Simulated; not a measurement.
# Mo: how the functional changes the phonons

Mo (space group Im3̄m, No. 229). Each set was computed at the lattice constants that its functional gives at zero pressure. All runs share their settings: phonons by linear response on a 4 × 4 × 4 mesh of wavevectors (a plane-wave cutoff of 420 eV and 24 × 24 × 24 k-points).

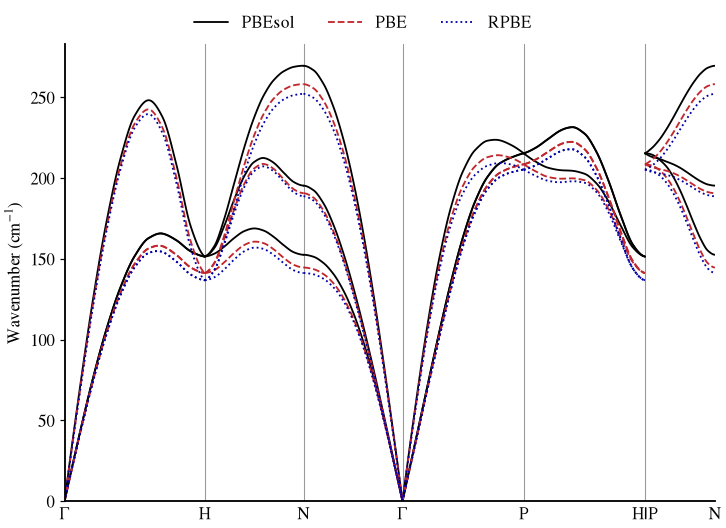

| functional | lattice constants | highest frequency on the path |
| --- | --- | --- |
| PBEsol | a = 3.130 Å | 270 cm⁻¹ |
| PBE | a = 3.161 Å | 258 cm⁻¹ |
| RPBE | a = 3.175 Å | 252 cm⁻¹ |

The larger the cell, the lower the top of the spectrum: from PBEsol to RPBE the volume grows by 4.4 % and the highest frequency falls by 6.5 %. At H the lowest branch lies at 152 cm⁻¹ (PBEsol), 141 cm⁻¹ (PBE) and 137 cm⁻¹ (RPBE).

Wall times of the underlying runs (DFPT phonons, Mo, 1 atom, k-mesh 24×24×24, cutoff 420 eV, q-mesh 4×4×4), on shared hosts:

| level | hardware | wall time |
| --- | --- | --- |
| PBEsol | 4 threads of Arm Neoverse V1 | 5 min |
| PBE | 4 threads of Intel Xeon Platinum 8259CL at 2.50GHz (Skylake/Cascade Lake) | 5.3 min |
| RPBE | 4 threads of Intel Xeon Platinum 8259CL at 2.50GHz (Skylake/Cascade Lake) | 5.4 min |
